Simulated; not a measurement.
# SiH2O (triplet): correlated methods under varied settings at distance O1–H3 along a hydrogen transfer = 1.149 Å

Aim: run SiH2O (triplet) at one geometry under a spread of methods and options, and see what each costs and gives.

Method: the settings change from run to run; program: unnamed code, Gaussian basis.

16 further runs of the same task are left out: 8 for a known fault of the program, 8 that didn't finish.

### 1 The system

The geometry derives from fragments relaxed apart (PBE0/def2-TZVP) and kept rigid, so it is no stationary point. A hydrogen atom is moved between rigid fragments.

4 atoms, charge 0, spin multiplicity 3.

Atoms are counted from 1 here; the program's logs count them from 0.

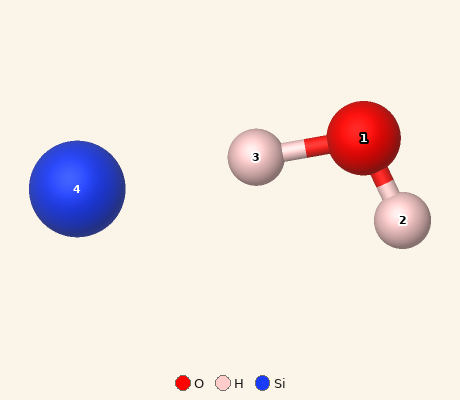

The geometry (oxygen red, hydrogen pink, silicon blue); atoms are numbered from 1 in the order of the file.

### 2 MRCISD+Q(relaxed)(10,6)/STO-3G

in.yaml reads:

```yaml
crystal:
  periodic: [false, false, false]
  atoms:
    - {symbol: O, position_ang: [-0.990923, -0.231644, 0.000000]}
    - {symbol: H, position_ang: [-1.240232, 0.694932, 0.000000]}
    - {symbol: H, position_ang: [0.158077, -0.231644, 0.000000]}
    - {symbol: Si, position_ang: [2.073077, -0.231644, 0.000000]}
basis:
  gaussian: {orbitals: STO-3G}
magnetization: {spin_polarized: false, initial_magnetization: 2}
correlation: {method: fic_mrcisd_q_relaxed, electrons: valence, active_space: {window: {electrons: 10, orbitals: 6}, states: [{multiplicity: 3, weights: [1, 1, 1, 0.5]}]}}
scf: {lower_state_search: light}
```

On the command line:

```bash
$ dft run in.yaml --threads 1 --pin off --events-out ev --progress --plain --max-ram 2393MiB
```

The log of the run:

```text
Functional definition: HF
  name "HF"
  cite "Fock, Z. Phys. 61, 126 (1930) doi:10.1007/BF01340294"
  parent pbe
  exchange = exact_x
  correlation = 0
245 factors; integrals over basis functions are off by at most 4.9e-8 eV
mean field evaluation 1: about -9804.8928 eV, gradient 2.2e1 eV
mean field evaluation 2: about -9804.9436 eV, gradient 2.2e1 eV
mean field evaluation 4: about -9807.1945 eV, gradient 1.1e0 eV
mean field evaluation 8: about -9807.2167 eV, gradient 8.1e-3 eV
mean field evaluation 16: about -9807.2173 eV, gradient 5.0e-2 eV
mean field evaluation 32: about -9802.7699 eV, gradient 9.2e-5 eV
mean field evaluation 64: about -9807.2233 eV, gradient 2.4e-1 eV
mean field evaluation 96: about -9806.2014 eV, gradient 5.2e0 eV
mean field evaluation 128: about -9806.9836 eV, gradient 8.4e-1 eV
mean field -9807.22347113 eV, -360.4088149894 hartree, gradient 2.3e-6 eV, S^2 2.000000; 13 other end points of the search recorded, 0 dependent functions left out
reference -9807.22347113 eV, -360.4088149894 hartree; 13, 11 occupied and 3, 5 virtual orbitals, 245 factors
state -9805.78226699 eV, -360.3558517140 hartree
state -9802.67222306 eV, -360.2415597074 hartree
state -9799.67627384 eV, -360.1314606046 hartree
state -9799.03034495 eV, -360.1077231557 hartree
contracted CI cycle   1: correlation 0.00000000 eV, 0.0000000000 hartree, residual 1.01e1 eV
contracted CI cycle   2: correlation -2.78862120 eV, -0.1024799389 hartree, residual 3.86e0 eV
contracted CI cycle   3: correlation -3.23819042 eV, -0.1190013031 hartree, residual 1.62e0 eV
contracted CI cycle   4: correlation -3.30722628 eV, -0.1215383242 hartree, residual 4.56e-1 eV
contracted CI cycle   5: correlation -3.31235318 eV, -0.1217267342 hartree, residual 1.39e-1 eV
contracted CI cycle   6: correlation -3.31286957 eV, -0.1217457110 hartree, residual 4.58e-2 eV
contracted CI cycle   7: correlation -3.31292043 eV, -0.1217475803 hartree, residual 1.68e-2 eV
contracted CI cycle   8: correlation -3.31292697 eV, -0.1217478205 hartree, residual 7.10e-3 eV
contracted CI cycle   9: correlation -3.31292817 eV, -0.1217478647 hartree, residual 3.24e-3 eV
contracted CI cycle  10: correlation -3.31292843 eV, -0.1217478743 hartree, residual 1.17e-3 eV
state -9805.78226699 eV, -360.3558517140 hartree; corrected -9809.60516874 eV, -360.4963407619 hartree
contracted CI cycle   1: correlation 0.00000000 eV, 0.0000000000 hartree, residual 8.97e0 eV
contracted CI cycle   2: correlation -1.72120339 eV, -0.0632530580 hartree, residual 3.43e0 eV
contracted CI cycle   3: correlation -1.99397694 eV, -0.0732773010 hartree, residual 1.08e0 eV
contracted CI cycle   4: correlation -2.02194096 eV, -0.0743049596 hartree, residual 3.58e-1 eV
contracted CI cycle   5: correlation -2.02517048 eV, -0.0744236424 hartree, residual 1.27e-1 eV
contracted CI cycle   6: correlation -2.02555518 eV, -0.0744377800 hartree, residual 5.83e-2 eV
contracted CI cycle   7: correlation -2.02563984 eV, -0.0744408911 hartree, residual 3.29e-2 eV
contracted CI cycle   8: correlation -2.02587541 eV, -0.0744495480 hartree, residual 1.48e-1 eV
contracted CI cycle   9: correlation -2.02554450 eV, -0.0744373874 hartree, residual 3.36e-2 eV
contracted CI cycle  10: correlation -2.02556346 eV, -0.0744380842 hartree, residual 1.14e-2 eV
contracted CI cycle  11: correlation -2.02556604 eV, -0.0744381790 hartree, residual 4.90e-3 eV
contracted CI cycle  12: correlation -2.02556669 eV, -0.0744382028 hartree, residual 2.74e-3 eV
contracted CI cycle  13: correlation -2.02556703 eV, -0.0744382155 hartree, residual 2.20e-3 eV
contracted CI cycle  14: correlation -2.02556748 eV, -0.0744382319 hartree, residual 4.03e-3 eV
contracted CI cycle  15: correlation -2.02556507 eV, -0.0744381433 hartree, residual 1.09e-2 eV
contracted CI cycle  16: correlation -2.02556646 eV, -0.0744381943 hartree, residual 1.99e-3 eV
contracted CI cycle  17: correlation -2.02556656 eV, -0.0744381981 hartree, residual 8.40e-4 eV
state -9802.67222306 eV, -360.2415597074 hartree; corrected -9804.83688370 eV, -360.3211095188 hartree
contracted CI cycle   1: correlation -0.00000000 eV, -0.0000000000 hartree, residual 9.08e0 eV
contracted CI cycle   2: correlation -1.79644442 eV, -0.0660181149 hartree, residual 3.54e0 eV
contracted CI cycle   3: correlation -2.10867639 eV, -0.0774924281 hartree, residual 1.35e0 eV
contracted CI cycle   4: correlation -2.15786185 eV, -0.0792999603 hartree, residual 7.16e-1 eV
contracted CI cycle   5: correlation -2.17476969 eV, -0.0799213118 hartree, residual 5.14e-1 eV
contracted CI cycle   6: correlation -2.18911638 eV, -0.0804485430 hartree, residual 5.53e-1 eV
contracted CI cycle   7: correlation -2.20294568 eV, -0.0809567604 hartree, residual 4.69e-1 eV
contracted CI cycle   8: correlation -2.21492950 eV, -0.0813971578 hartree, residual 5.68e-1 eV
contracted CI cycle   9: correlation -2.21802479 eV, -0.0815109078 hartree, residual 3.23e-1 eV
contracted CI cycle  10: correlation -2.21771279 eV, -0.0814994417 hartree, residual 2.57e-1 eV
contracted CI cycle  11: correlation -2.22531883 eV, -0.0817789586 hartree, residual 5.15e-1 eV
contracted CI cycle  12: correlation -2.19721317 eV, -0.0807460948 hartree, residual 1.10e0 eV
contracted CI cycle  13: correlation -2.21224425 eV, -0.0812984768 hartree, residual 2.28e-1 eV
contracted CI cycle  14: correlation -2.21344442 eV, -0.0813425821 hartree, residual 9.16e-2 eV
contracted CI cycle  15: correlation -2.21369466 eV, -0.0813517784 hartree, residual 7.19e-2 eV
contracted CI cycle  16: correlation -2.21445391 eV, -0.0813796802 hartree, residual 3.34e-1 eV
contracted CI cycle  17: correlation -2.21356831 eV, -0.0813471351 hartree, residual 5.69e-2 eV
contracted CI cycle  18: correlation -2.21349705 eV, -0.0813445164 hartree, residual 4.97e-2 eV
contracted CI cycle  19: correlation -2.21353917 eV, -0.0813460642 hartree, residual 3.71e-2 eV
contracted CI cycle  20: correlation -2.21356396 eV, -0.0813469752 hartree, residual 1.16e-2 eV
contracted CI cycle  21: correlation -2.21356415 eV, -0.0813469822 hartree, residual 1.27e-2 eV
contracted CI cycle  22: correlation -2.21356829 eV, -0.0813471343 hartree, residual 6.97e-3 eV
contracted CI cycle  23: correlation -2.21356986 eV, -0.0813471921 hartree, residual 5.27e-3 eV
contracted CI cycle  24: correlation -2.21357336 eV, -0.0813473206 hartree, residual 1.70e-2 eV
contracted CI cycle  25: correlation -2.21356646 eV, -0.0813470672 hartree, residual 8.22e-3 eV
contracted CI cycle  26: correlation -2.21356692 eV, -0.0813470837 hartree, residual 3.30e-3 eV
contracted CI cycle  27: correlation -2.21356694 eV, -0.0813470848 hartree, residual 4.38e-3 eV
contracted CI cycle  28: correlation -2.21356692 eV, -0.0813470838 hartree, residual 3.18e-3 eV
contracted CI cycle  29: correlation -2.21356721 eV, -0.0813470946 hartree, residual 2.15e-3 eV
contracted CI cycle  30: correlation -2.21356734 eV, -0.0813470993 hartree, residual 1.40e-3 eV
contracted CI cycle  31: correlation -2.21356744 eV, -0.0813471030 hartree, residual 1.43e-3 eV
contracted CI cycle  32: correlation -2.21356532 eV, -0.0813470251 hartree, residual 3.33e-2 eV
contracted CI cycle  33: correlation -2.21356736 eV, -0.0813470999 hartree, residual 1.19e-3 eV
contracted CI cycle  34: correlation -2.21356736 eV, -0.0813471000 hartree, residual 1.02e-3 eV
contracted CI cycle  35: correlation -2.21356739 eV, -0.0813471013 hartree, residual 7.93e-4 eV
contracted CI cycle  36: correlation -2.21356744 eV, -0.0813471030 hartree, residual 1.74e-3 eV
contracted CI cycle  37: correlation -2.21356749 eV, -0.0813471049 hartree, residual 1.14e-2 eV
contracted CI cycle  38: correlation -2.21356743 eV, -0.0813471025 hartree, residual 4.83e-4 eV
contracted CI cycle  39: correlation -2.21356744 eV, -0.0813471029 hartree, residual 4.49e-4 eV
contracted CI cycle  40: correlation -2.21356744 eV, -0.0813471031 hartree, residual 3.14e-4 eV
contracted CI cycle  41: correlation -2.21356744 eV, -0.0813471031 hartree, residual 3.70e-4 eV
contracted CI cycle  42: correlation -2.21356745 eV, -0.0813471035 hartree, residual 5.92e-4 eV
contracted CI cycle  43: correlation -2.21356737 eV, -0.0813471005 hartree, residual 3.14e-3 eV
contracted CI cycle  44: correlation -2.21356744 eV, -0.0813471028 hartree, residual 3.95e-4 eV
contracted CI cycle  45: correlation -2.21356744 eV, -0.0813471029 hartree, residual 1.50e-4 eV
contracted CI cycle  46: correlation -2.21356744 eV, -0.0813471029 hartree, residual 2.38e-4 eV
contracted CI cycle  47: correlation -2.21356744 eV, -0.0813471029 hartree, residual 1.60e-4 eV
state -9799.67627384 eV, -360.1314606046 hartree; corrected -9802.19571997 eV, -360.2240485420 hartree
contracted CI cycle   1: correlation 0.00000000 eV, 0.0000000000 hartree, residual 9.48e0 eV
contracted CI cycle   2: correlation -2.44926019 eV, -0.0900086518 hartree, residual 3.87e0 eV
contracted CI cycle   3: correlation -2.27955017 eV, -0.0837719235 hartree, residual 3.32e0 eV
contracted CI cycle   4: correlation -2.76182084 eV, -0.1014950437 hartree, residual 2.06e0 eV
contracted CI cycle   5: correlation -2.87643820 eV, -0.1057071541 hartree, residual 6.74e-1 eV
contracted CI cycle   6: correlation -2.89759234 eV, -0.1064845545 hartree, residual 4.18e-1 eV
contracted CI cycle   7: correlation -2.91014333 eV, -0.1069457949 hartree, residual 3.88e-1 eV
contracted CI cycle   8: correlation -2.91839911 eV, -0.1072491890 hartree, residual 3.57e-1 eV
contracted CI cycle   9: correlation -2.89027916 eV, -0.1062158000 hartree, residual 1.77e0 eV
contracted CI cycle  10: correlation -2.93233534 eV, -0.1077613360 hartree, residual 5.73e-1 eV
contracted CI cycle  11: correlation -2.98840234 eV, -0.1098217606 hartree, residual 1.95e0 eV
contracted CI cycle  12: correlation -2.88491766 eV, -0.1060187686 hartree, residual 1.25e0 eV
contracted CI cycle  13: correlation -2.90083682 eV, -0.1066037870 hartree, residual 5.79e-1 eV
contracted CI cycle  14: correlation -2.89664386 eV, -0.1064496986 hartree, residual 3.31e-1 eV
contracted CI cycle  15: correlation -2.90011479 eV, -0.1065772527 hartree, residual 1.87e-1 eV
contracted CI cycle  16: correlation -2.90097768 eV, -0.1066089633 hartree, residual 1.47e-1 eV
contracted CI cycle  17: correlation -2.90250057 eV, -0.1066649286 hartree, residual 2.97e-1 eV
contracted CI cycle  18: correlation -2.90189935 eV, -0.1066428341 hartree, residual 1.31e-1 eV
contracted CI cycle  19: correlation -2.90567639 eV, -0.1067816380 hartree, residual 4.82e-1 eV
contracted CI cycle  20: correlation -2.89535548 eV, -0.1064023514 hartree, residual 4.41e-1 eV
contracted CI cycle  21: correlation -2.89939437 eV, -0.1065507779 hartree, residual 1.92e-1 eV
contracted CI cycle  22: correlation -2.89905997 eV, -0.1065384890 hartree, residual 1.43e-1 eV
contracted CI cycle  23: correlation -2.89971920 eV, -0.1065627152 hartree, residual 1.15e-1 eV
contracted CI cycle  24: correlation -2.90011844 eV, -0.1065773869 hartree, residual 6.15e-2 eV
contracted CI cycle  25: correlation -2.90028174 eV, -0.1065833880 hartree, residual 3.78e-2 eV
contracted CI cycle  26: correlation -2.90026074 eV, -0.1065826162 hartree, residual 2.57e-2 eV
contracted CI cycle  27: correlation -2.90029034 eV, -0.1065837043 hartree, residual 2.95e-2 eV
contracted CI cycle  28: correlation -2.90034961 eV, -0.1065858824 hartree, residual 4.28e-2 eV
contracted CI cycle  29: correlation -2.90007639 eV, -0.1065758416 hartree, residual 1.01e-1 eV
contracted CI cycle  30: correlation -2.90007346 eV, -0.1065757340 hartree, residual 1.15e-1 eV
contracted CI cycle  31: correlation -2.90013983 eV, -0.1065781729 hartree, residual 9.49e-2 eV
contracted CI cycle  32: correlation -2.90020249 eV, -0.1065804757 hartree, residual 1.36e-2 eV
contracted CI cycle  33: correlation -2.90020983 eV, -0.1065807453 hartree, residual 1.05e-2 eV
contracted CI cycle  34: correlation -2.90020963 eV, -0.1065807382 hartree, residual 1.47e-2 eV
contracted CI cycle  35: correlation -2.90021029 eV, -0.1065807623 hartree, residual 2.11e-2 eV
contracted CI cycle  36: correlation -2.90023395 eV, -0.1065816319 hartree, residual 3.88e-2 eV
contracted CI cycle  37: correlation -2.90019129 eV, -0.1065800641 hartree, residual 2.06e-2 eV
contracted CI cycle  38: correlation -2.90020504 eV, -0.1065805695 hartree, residual 5.42e-2 eV
contracted CI cycle  39: correlation -2.90020815 eV, -0.1065806837 hartree, residual 5.20e-2 eV
contracted CI cycle  40: correlation -2.90020112 eV, -0.1065804252 hartree, residual 6.01e-3 eV
contracted CI cycle  41: correlation -2.90020234 eV, -0.1065804701 hartree, residual 3.85e-3 eV
contracted CI cycle  42: correlation -2.90020267 eV, -0.1065804822 hartree, residual 4.30e-3 eV
contracted CI cycle  43: correlation -2.90020381 eV, -0.1065805241 hartree, residual 1.62e-2 eV
contracted CI cycle  44: correlation -2.90020294 eV, -0.1065804923 hartree, residual 2.12e-3 eV
contracted CI cycle  45: correlation -2.90020341 eV, -0.1065805096 hartree, residual 4.27e-3 eV
contracted CI cycle  46: correlation -2.90024269 eV, -0.1065819528 hartree, residual 2.51e-1 eV
contracted CI cycle  47: correlation -2.90020237 eV, -0.1065804712 hartree, residual 4.17e-3 eV
contracted CI cycle  48: correlation -2.90020212 eV, -0.1065804620 hartree, residual 3.29e-3 eV
contracted CI cycle  49: correlation -2.90020246 eV, -0.1065804745 hartree, residual 1.74e-3 eV
contracted CI cycle  50: correlation -2.90020252 eV, -0.1065804768 hartree, residual 9.41e-4 eV
contracted CI cycle  51: correlation -2.90020260 eV, -0.1065804796 hartree, residual 1.89e-3 eV
contracted CI cycle  52: correlation -2.90020256 eV, -0.1065804782 hartree, residual 6.58e-4 eV
contracted CI cycle  53: correlation -2.90020260 eV, -0.1065804797 hartree, residual 1.41e-3 eV
contracted CI cycle  54: correlation -2.90020238 eV, -0.1065804715 hartree, residual 2.87e-3 eV
contracted CI cycle  55: correlation -2.90020250 eV, -0.1065804761 hartree, residual 7.40e-4 eV
contracted CI cycle  56: correlation -2.90020248 eV, -0.1065804755 hartree, residual 5.42e-4 eV
contracted CI cycle  57: correlation -2.90020249 eV, -0.1065804758 hartree, residual 3.47e-4 eV
contracted CI cycle  58: correlation -2.90020250 eV, -0.1065804759 hartree, residual 2.18e-4 eV
contracted CI cycle  59: correlation -2.90020252 eV, -0.1065804767 hartree, residual 2.91e-3 eV
contracted CI cycle  60: correlation -2.90020250 eV, -0.1065804760 hartree, residual 1.78e-4 eV
contracted CI cycle  61: correlation -2.90020250 eV, -0.1065804761 hartree, residual 2.21e-4 eV
contracted CI cycle  62: correlation -2.90020251 eV, -0.1065804763 hartree, residual 4.33e-4 eV
contracted CI cycle  63: correlation -2.90020250 eV, -0.1065804760 hartree, residual 4.75e-4 eV
contracted CI cycle  64: correlation -2.90020249 eV, -0.1065804757 hartree, residual 5.73e-4 eV
contracted CI cycle  65: correlation -2.90020250 eV, -0.1065804759 hartree, residual 2.93e-4 eV
contracted CI cycle  66: correlation -2.90020250 eV, -0.1065804759 hartree, residual 1.13e-4 eV
contracted CI cycle  67: correlation -2.90020250 eV, -0.1065804760 hartree, residual 2.08e-4 eV
contracted CI cycle  68: correlation -2.90020250 eV, -0.1065804760 hartree, residual 2.45e-3 eV
contracted CI cycle  69: correlation -2.90020250 eV, -0.1065804759 hartree, residual 7.02e-5 eV
state -9799.03034495 eV, -360.1077231557 hartree; corrected -9802.40311597 eV, -360.2316702046 hartree
WARN: 1 active orbitals are nearly empty or full. The corrections depend on them more than the energy does, and are more stable in an active space without them
Total energy: -9805.09695154 eV, -360.3306668357 hartree
```

It took 2.7 s on 1 thread of Arm Neoverse V1, shared host.

From the report: 26 determinants; active occupations (of the averaged states) 2.00, 1.98, 1.84, 1.46, 1.43, 1.29. The report marks this result as in doubt.

(Part 1 of 2 ends here.)
